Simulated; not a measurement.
# Formation energy of Te_O in Li₂O

Te on an O site (Te_O) in Li₂O (Fm3̄m), in a supercell of 81 atoms. The energies are PBEsol results of an electronic-structure code. Formation energies are given with chemical potentials of the pure elements. For O that is the O-rich limit. Other conditions shift all charge states alike, by an amount that depends on the compounds of Te too. The solid line is the lowest formation energy, dotted lines continue each charge state, and the slope is the charge.

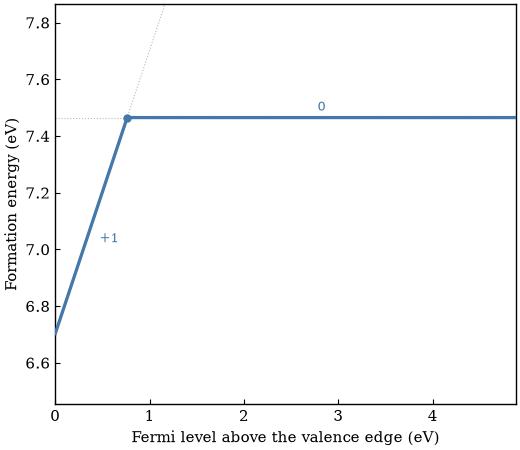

## Exercises

1. Which charge state is the lowest with the Fermi level 2.9 eV above the valence edge, and what does the defect cost there?
2. Where is the level ε(+1/0)?
3. Does it act as a donor or an acceptor when the Fermi level is in the middle of the gap?

## Answers

1. 0, at 7.46 eV.
2. 0.76 eV above the valence edge, which is 4.12 eV below the conduction edge.
3. Neither: it is neutral there.

Charge states from +1 to −1 were run. In charge state −1 carriers would sit in a band of the host, so it is left out. Charged states carry corrections for the periodic images and the potential's zero, of up to 0.83 eV. The gap of 4.88 eV is that of PBEsol, which is as a rule too small; with a hybrid functional levels can move by an eV or more too. The chemical potential of Te is that of the pure element; where a compound with the host's elements holds it more firmly, the true limit is lower, which raises all these energies alike and leaves the levels alone.

Unless a measurement is named, the values are calculated.

Wall times in the study that this comes from, which may hold more runs than are used here, all on 4 threads of Arm Neoverse V1, shared host:

| run | level | formula | atoms | charge | k-mesh | cutoff | runs | wall time |
| --- | --- | --- | --- | --- | --- | --- | --- | --- |
| relaxation of atoms | PBEsol, spin-polarised | Li54TeO26 | 81 | -1 | 1×1×1 | 420 eV | 1 | 3.3 min |
| relaxation of atoms | PBEsol | Li54TeO26 | 81 | 0 | 1×1×1 | 420 eV | 1 | 52 s |
| relaxation of atoms | PBEsol, spin-polarised | Li54TeO26 | 81 | +1 | 1×1×1 | 420 eV | 1 | 2.5 min |
| relaxation of atoms and bands | PBEsol | Li2O | 3 | 0 | 3×3×3 | 420 eV | 1 | 0.98 s |
| SCF and fields at the nuclei, from a saved state | PBEsol, spin-polarised | Li54TeO26 | 81 | -1 | 2×2×2 | 420 eV | 1 | 2.9 min |
| SCF, from a saved state | PBEsol | Li54TeO26 | 81 | 0 | 2×2×2 | 420 eV | 3 | 48 to 67 s each |
| SCF and fields at the nuclei, from a saved state | PBEsol, spin-polarised | Li54TeO26 | 81 | +1 | 2×2×2 | 420 eV | 1 | 2.6 min |
| SCF and bands | PBEsol | Li2O | 3 | 0 | 6×6×6 | 420 eV | 1 | 1 s |
| place-levels (post-processing) | PBEsol | Li54TeO26 | 81 | 0 | – | – | 1 | 0.42 s |

Each time is that of one step. Some steps read the files of earlier runs, which need not all be listed here.
